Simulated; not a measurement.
# Neighbours in GdAg, shell by shell

GdAg, cubic, space group Pm3̄m (No. 221), a = 3.564 Å. The picture shows the structure after relaxing cell and atoms with LDA.

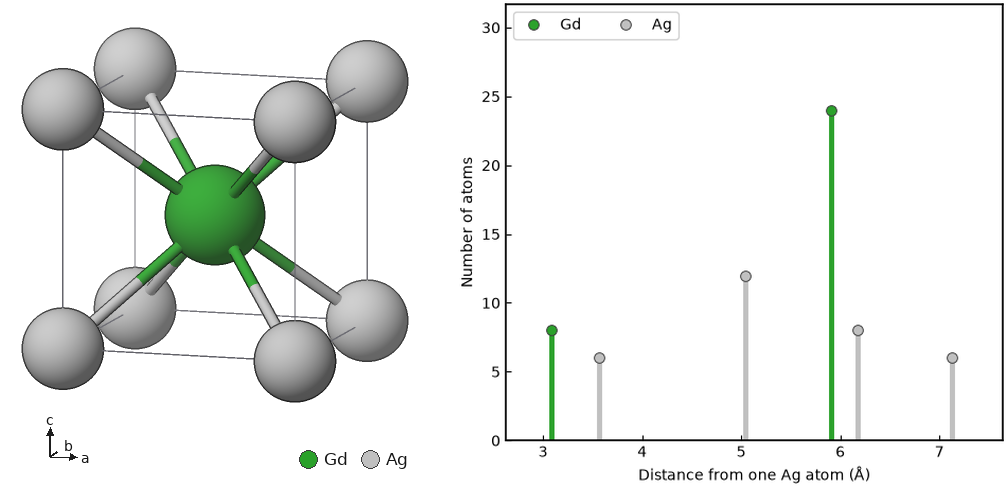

Counting outward from one Ag, the atoms come in shells: 8 Gd at 3.09 Å, 6 Ag at 3.56 Å, 12 Ag at 5.04 Å and 24 Gd at 5.91 Å. A pair distribution function has its peaks at these distances, each broadened by the atoms' motion. The nearest other Ag atoms lie 3.56 Å away, 1.15 times as far as the first shell.

```
distance (Å)  element  atoms
       3.087       Gd      8
       3.564       Ag      6
       5.040       Ag     12
       5.910       Gd     24
       6.173       Ag      8
       7.128       Ag      6
```

The run (cell relaxation, LDA, spin-polarised, GdAg, 2 atoms, k-mesh 10×10×10, cutoff 420 eV) took 11 s on 4 threads of Arm Neoverse V2, shared host.
